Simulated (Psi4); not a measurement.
**HBr (hydrogen bromide) at wB97X-V/cc-pVTZ**

What is the vertical ionisation energy of HBr (hydrogen bromide) at wB97X-V/cc-pVTZ? 

The results are computed with Psi4 1.11.

**Experimental background.**

NIST CCCBDB quotes, for the gas: dipole moment 0.83 D.

The runs below are set against these values where they give the same quantity.

## 1. The molecule

HBr: 2 atoms, total charge 0, spin state singlet. SMILES: `Br`. The coordinates come from a PBE0-D4/def2-TZVP relaxation.

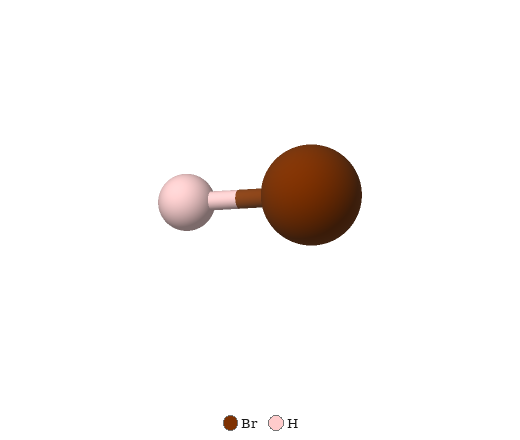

The structure, seen from a chosen angle (bromine brown, hydrogen pink).

## 2. A single-point energy at wB97X-V/cc-pVTZ

Input file brh.xyz:

```xyz
2
BrH
Br    -0.603220     0.217960    -0.305050
H      0.603220    -0.217960     0.305050
```

Input file run.py:

```python
import psi4

psi4.set_memory(2200000000)
psi4.set_num_threads(1)
psi4.core.set_output_file('run.log', False)

with open('brh.xyz') as f:
    atoms = ''.join(f.readlines()[2:])
molecule = psi4.geometry('0 1\n' + atoms + 'symmetry c1')

psi4.set_options({
    'basis': 'cc-pVTZ',
    'puream': True,
    'e_convergence': 1e-09,
    'd_convergence': 1e-08,
    'scf_type': 'pk',
    'dft_radial_points': 99,
    'dft_spherical_points': 590,
})

e_tot = psi4.energy("wb97x-v", molecule=molecule)
print('E =', round(e_tot, 9))
```

Command:

```sh
$ python run.py
```

run.log, shortened:

```text
[...]
  Running in c1 symmetry.
[...]
  Nuclear repulsion =   13.038750007487819
[...]
  Multiplicity = 1
[...]
  Nalpha       = 18
  Nbeta        = 18
[...]
    Number of basis functions: 57
[...]
   @RKS iter   1: -2574.33186426390012   -1.31103e+00   1.92560e-02 ADIIS/DIIS
[...]
   @RKS iter   9: -2574.56750632779040   -1.68257e-11   7.40931e-09 DIIS
[...]
    Orbital Energies [Eh]
    ---------------------
    Doubly Occupied:
       1A   -482.670328     2A    -62.545357     3A    -56.351133
       4A    -56.347667     5A    -56.347667     6A     -8.810947
       7A     -6.640388     8A     -6.628764     9A     -6.628764
      10A     -2.763144    11A     -2.759485    12A     -2.759485
      13A     -2.750440    14A     -2.750440    15A     -0.923056
      16A     -0.548178    17A     -0.411119    18A     -0.411119
[...]
  @RKS Final Energy: -2574.56750632779040
   => Energetics <=
    Nuclear Repulsion Energy =             13.0387500074878186
    One-Electron Energy =               -3608.3711533974224039
    Two-Electron Energy =                1092.2808684379892838
    DFT Exchange-Correlation Energy =     -71.6678295914958881
    Empirical Dispersion Energy =           0.0000000000000000
    VV10 Nonlocal Energy =                  0.1518582156503187
    Total Energy =                      -2574.5675063277903973
[...]
 Multipole Moments:
 ------------------------------------------------------------------------------------
     Multipole            Electronic (a.u.)      Nuclear  (a.u.)        Total (a.u.)
 ------------------------------------------------------------------------------------
 L = 1.  Multiply by 2.5417464519 to convert [e a0] to [Debye]
 Dipole X            :          0.0000000            0.0000000            0.0000000
 Dipole Y            :          0.0000000           -0.0000000            0.0000000
 Dipole Z            :         -1.0853114            1.4657917            0.3804803
 Magnitude           :                                                    0.3804803
[...]
```

Standard output:

```text
E = -2574.567506328
```

It took 41 s on 1 thread of Intel Xeon at 2.70GHz, shared host; peak memory 1.2 GiB.

## 3. The doublet cation at the same level

Input file input.json:

```json
{
  "schema_name": "qcschema_input",
  "schema_version": 1,
  "molecule": {
    "schema_name": "qcschema_molecule",
    "schema_version": 2,
    "symbols": ["Br", "H"],
    "geometry": [-1.13992059, 0.41188471, -0.57646095, 1.13992059, -0.41188471, 0.57646095],
    "molecular_charge": 1,
    "molecular_multiplicity": 2,
    "fix_symmetry": "c1"
  },
  "driver": "energy",
  "model": {
    "method": "wb97x-v",
    "basis": "cc-pVTZ"
  },
  "keywords": {
    "reference": "uks",
    "puream": true,
    "e_convergence": 1e-09,
    "d_convergence": 1e-08,
    "scf_type": "pk",
    "dft_radial_points": 99,
    "dft_spherical_points": 590,
    "maxiter": 100
  }
}
```

Command:

```sh
$ psi4 --qcschema input.json -n 1 --memory 2200MB
```

stdout, shortened:

```text
[...]
  Running in c1 symmetry.
[...]
  Nuclear repulsion =   13.038750043586015
[...]
  Multiplicity = 2
[...]
  Nalpha       = 18
  Nbeta        = 17
[...]
    Number of basis functions: 57
[...]
   @UKS iter   1: -2573.99171984786926   -9.70889e-01   1.66672e-02 ADIIS/DIIS
[...]
   @UKS iter  11: -2574.13530947852360   -1.36424e-12   1.73971e-09 DIIS
[...]
   @S^2 Observed:                7.526012021E-01
[...]
    Orbital Energies [Eh]
    ---------------------
    Alpha Occupied:
       1A   -483.069420     2A    -62.940966     3A    -56.749695
       4A    -56.745088     5A    -56.741412     6A     -9.205866
       7A     -7.039271     8A     -7.028041     9A     -7.015816
      10A     -3.161492    11A     -3.160188    12A     -3.150607
      13A     -3.142860    14A     -3.141514    15A     -1.299619
      16A     -0.886205    17A     -0.803072    18A     -0.754536
    Alpha Virtual:
      19A     -0.207011    20A     -0.002774    21A      0.070833
      22A      0.080627    23A      0.081820    24A      0.091044
      25A      0.104563    26A      0.127385    27A      0.128736
[...]
  @UKS Final Energy: -2574.13530947852360
   => Energetics <=
    Nuclear Repulsion Energy =             13.0387500435860151
    One-Electron Energy =               -3594.5358233018696410
    Two-Electron Energy =                1078.7291262204298619
    DFT Exchange-Correlation Energy =     -71.5164833048560666
    Empirical Dispersion Energy =           0.0000000000000000
    VV10 Nonlocal Energy =                  0.1491208641862374
    Total Energy =                      -2574.1353094785235953
[...]
 Multipole Moments:
 ------------------------------------------------------------------------------------
     Multipole            Electronic (a.u.)      Nuclear  (a.u.)        Total (a.u.)
 ------------------------------------------------------------------------------------
 L = 1.  Multiply by 2.5417464519 to convert [e a0] to [Debye]
 Dipole X            :          0.0000000            0.0000000            0.0000000
 Dipole Y            :          0.0000000            0.0000000            0.0000000
 Dipole Z            :         -0.8645596            1.4657917            0.6012321
 Magnitude           :                                                    0.6012321
[...]
```

The result, in JSON:

```text
{
 "driver": "energy",
 "model": {
  "method": "wb97x-v",
  "basis": "cc-pVTZ"
 },
 "success": true,
 "return_result": -2574.1353094785236,
 "properties": {
  "calcinfo_nbasis": 57,
  "calcinfo_nmo": 57,
  "calcinfo_nalpha": 18,
  "calcinfo_nbeta": 17,
  "calcinfo_natom": 2,
  "nuclear_repulsion_energy": 13.038750043586015,
  "return_energy": -2574.1353094785236,
  "scf_one_electron_energy": -3594.5358233018696,
  "scf_two_electron_energy": 1078.7291262204299,
  "scf_vv10_energy": 0.1491208641862374,
  "scf_xc_energy": -71.51648330485607,
  "scf_dipole_moment": [1.0046862198590438e-15, 4.041282037396246e-15, 0.6012320731857592],
  "scf_total_energy": -2574.1353094785236,
  "scf_iterations": 11
 }
}
```

Run time: 48 s. Hardware: 1 thread of Intel Xeon at 2.70GHz, shared host; peak memory 1.2 GiB.

## 4. Outcome

At wB97X-V/cc-pVTZ:

| quantity | value |
| --- | --- |
| singlet HBr: total energy | -2574.56751 Eh |
| singlet HBr: dipole moment | 0.97 D |
| singlet HBr: HOMO energy | -11.19 eV |
| singlet HBr: LUMO energy | 1.92 eV |
| singlet HBr: HOMO–LUMO gap | 13.11 eV |
| doublet cation: total energy | -2574.13531 Eh |
| doublet cation: HOMO energy (highest over α and β) | -20.15 eV |
| doublet cation: LUMO energy (lowest over α and β) | -12.38 eV |
| doublet cation: ⟨S²⟩ | 0.753 |
| vertical ionisation energy (to the doublet cation) | 11.761 eV |

In words: The vertical ionisation energy comes to 11.76 eV (271 kcal/mol). −ε(HOMO) before ionisation, 11.19 eV, is 0.57 eV below this ionisation energy. At wB97X-V/cc-pVTZ: Experiment gives 0.83 D for the dipole moment (NIST CCCBDB), so the computed value is 0.14 D (17 %) too high.
